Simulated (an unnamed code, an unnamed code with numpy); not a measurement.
# Selenium: pressure against V/V0, fitted and tested on a withheld row

System: Selenium, 3 Se in the cell, space group P3_121. Cell as run: a = 4.522, b = 4.522, c = 5.045 Å, angles 90.0, 90.0, 120.0°, 3 atoms. From the study “Selenium: band edges against volume”.

Method: DFT PBE, scalar-relativistic, plane waves, PAW (unnamed code). Settings shared by all rows: cutoff 420 eV, 9×9×6 k-mesh. A parabola through the 3 points from -0.2 to 0.2 GPa with the conduction minimum at H gives a gap of 1.02 eV and a slope of -598 meV/GPa at zero pressure. Semilocal functionals usually give gaps that are too small, and light masses that are too light along with them. Spin–orbit coupling is left out, which can shift and split bands of the heavier elements.

The table, with one value held back:

```csv
V/V0,pressure (GPa)
0.85,1.77
0.9,0.85
0.94,?
0.97,0.17
1.03,-0.11
1.06,-0.18
```

Choose a law, fit it, and give the withheld pressure (V/V0 = 0.94).

**Law.** The bulk modulus is B = −dP/d ln V, and it changes with volume, so the pressure is fitted as a parabola in u = ln(V/0.97). In symbols, P = c0 + c1 u + c2 u², with pressure in GPa.

**Fit.** Least squares on 5 rows gives c0 = 0.14739, c1 = -6.9593 and c2 = 39.3322.

| V/V0 | u | computed | fit | computed − fit |
| --- | --- | --- | --- | --- |
| 0.85 | -0.13206 | 1.77 | 1.752 | 0.018 |
| 0.9 | -0.074901 | 0.85 | 0.889 | -0.039 |
| 0.97 | 0 | 0.17 | 0.147 | 0.023 |
| 1.03 | 0.060018 | -0.11 | -0.129 | 0.019 |
| 1.06 | 0.088728 | -0.18 | -0.160 | -0.020 |

At V = 0.97, where u = 0, the slope gives B = −dP/d ln V = 6.96 GPa. The fit crosses zero pressure at u = 0.0246, V = 0.9942.

**Prediction.** At V/V0 = 0.94, u = -0.031416, so the law predicts 0.405 GPa. The computed value is 0.40 GPa, within one unit of its last digit of the prediction. The row lies between fitted rows, so this is an interpolation. The miss is of the size of the rounding of the printed values.

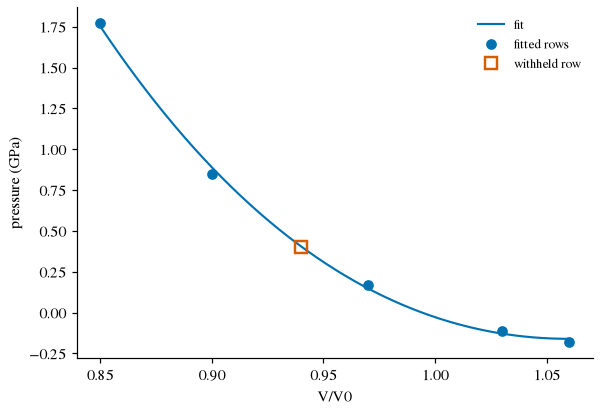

The rows, the fitted law and the withheld row.

Measured cost of this study's runs, whether or not they are used above (unnamed code, PBE, Se, 3 atoms, cutoff 420 eV), all on 4 threads of Arm Neoverse V2, shared host:

| run | k-mesh | dense mesh | runs | wall time |
| --- | --- | --- | --- | --- |
| SCF | 6×6×4 | – | 1 | 1.5 s |
| cell relaxation | 9×9×6 | – | 9 | 6.7 to 26 s each |
| SCF, dense-mesh levels and bands, from a saved state | 9×9×6 | 12×12×8 | 6 | 7.4 to 9.9 s each |
| SCF and states at listed k-points, from a saved state | 9×9×6 | – | 16 | 3 to 12 s each |

[Launcher and loader lines and one remark on files are left out of these logs.]

[Logs are printed without paths, hosts, clocks, repeated set-up lines and the standing remarks that a program may print on its own settings, such as how far it seeks lower states.]

[Hosts, paths, dates, database ids (printed as entryN), source tags and the programs' standing remarks are cut or masked in the printed files.]
